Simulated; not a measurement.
# SiC (P6_3mc): energy less the reference against volume, fitted and tested on a withheld row

System: SiC (P6_3mc), 4 C and 4 Si in the cell. From the study “SiC (P6_3mc): zone-centre modes under pressure”.

Method: DFT LDA, scalar-relativistic, plane waves, PAW; PAW set soft_1. Settings shared by all rows: cutoff 420 eV, 9×9×4 k-mesh. The PAW files were made for PBE; the program adapts parts of them to the functional of the run, but their partial waves stay those of PBE, an approximation that was not tested in this session. Only the zone centre was solved, so an instability at another wavevector cannot show here.

Each row is one cell with its response, relaxed at fixed volume as far as symmetry leaves anything free; energies are extrapolated to zero smearing, and E0 is that at rest; the axis is the Cartesian z axis of the cell; shape and atoms are relaxed in each cell where symmetry leaves them free.

The table, with one value held back:

| volume (Å³/atom) | energy less the reference (meV/atom) |
| --- | --- |
| 9.1249 | ? |
| 9.3277 | 53.40 |
| 9.5305 | 29.02 |
| 9.7333 | 12.46 |
| 9.936 | 3.01 |
| 10.037 | 0.74 |
| 10.139 | 0.00 |
| 10.342 | 2.82 |
| 10.544 | 10.94 |
| 10.747 | 23.87 |

**Question.** What energy less the reference should the row at volume = 9.1249 Å³/atom hold? Fit a suitable law to the other rows.

**Law.** Energy against volume follows the Birch–Murnaghan form, which is a polynomial in the Eulerian strain: third order, a cubic in t = (V/10.037)^(−2/3) − 1. In symbols, E = c0 + c1 t + c2 t² + c3 t³, with energy less the reference in meV/atom.

**Fit.** Least squares on 9 rows gives c0 = 0.74299, c1 = 223.035, c2 = 16610.5 and c3 = -1246.44.

| volume (Å³/atom) | t | computed | fit | computed − fit |
| --- | --- | --- | --- | --- |
| 9.3277 | 0.050073 | 53.40 | 53.402 | -0.002 |
| 9.5305 | 0.035123 | 29.02 | 29.014 | 0.006 |
| 9.7333 | 0.020695 | 12.46 | 12.461 | -0.001 |
| 9.936 | 0.0067653 | 3.01 | 3.012 | -0.002 |
| 10.037 | 0 | 0.74 | 0.743 | -0.003 |
| 10.139 | -0.0067181 | 0.00 | -0.005 | 0.005 |
| 10.342 | -0.019759 | 2.82 | 2.831 | -0.011 |
| 10.544 | -0.032319 | 10.94 | 10.926 | 0.014 |
| 10.747 | -0.044543 | 23.87 | 23.875 | -0.005 |

The slope vanishes at t = -0.006709, so the minimum lies at V = 10.037 × (1 + t)^(−3/2) = 10.14 Å³/atom. There B = V d²E/dV² = (4/9)(1 + t)² (d²E/dt²) / V = 231 GPa.

**Prediction.** At volume = 9.1249 Å³/atom, t = 0.065575, so the law predicts 86.443 meV/atom. The computed value is 86.39 meV/atom, 0.053 below the prediction. The row lies beyond the fitted rows, so this is an extrapolation. The miss is 7.9 times the rms residual of the fit, 0.007.

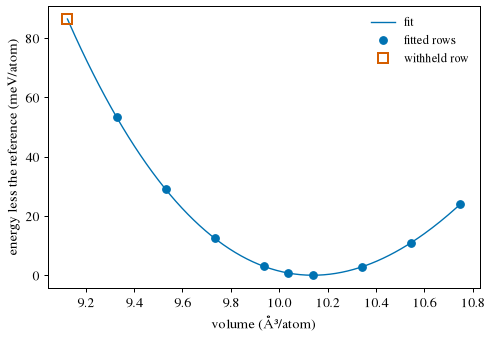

The rows, the fitted law and the withheld row.

Wall times in the study that this comes from, which may hold more runs than are used here (LDA, SiC, 8 atoms, k-mesh 9×9×4, cutoff 420 eV), all on 8 threads of Arm Neoverse V1, shared host:

| run | runs | wall time |
| --- | --- | --- |
| cell relaxation | 11 | 5 to 7 s each |
| DFPT phonons | 10 | 43 to 52 s each |

[Hosts, paths, dates, database ids (printed as entryN), source tags and the programs' standing remarks are cut or masked in the printed files.]
